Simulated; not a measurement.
# Atoms in IrSbS

IrSbS, cubic, space group P2₁3 (No. 198), a = 6.102 Å. Cell and atoms were relaxed with PBE.

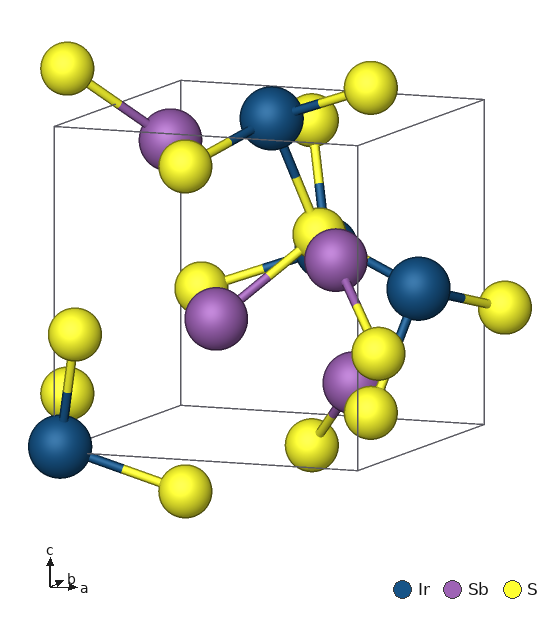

The frame is the conventional cell. Atoms beyond the cell are drawn where they complete the neighbours of those inside.

Around each Ir lie three S, 2.47 Å away. Each Sb has one S neighbour, 2.54 Å away. Each S is bound to three Ir and one Sb. Taken together, the bonds run through the whole crystal in three dimensions.

The conventional cell holds 4 formula units in 227.2 Å³, which makes a density of 10.12 g/cm³. Whether IrSbS takes this structure at room conditions isn't tested here.

Cost of the run (cell relaxation, PBE, SbIrS, 12 atoms, k-mesh 5×5×5, cutoff 420 eV): 31 s of wall time on 4 threads of Arm Neoverse V2, shared host.
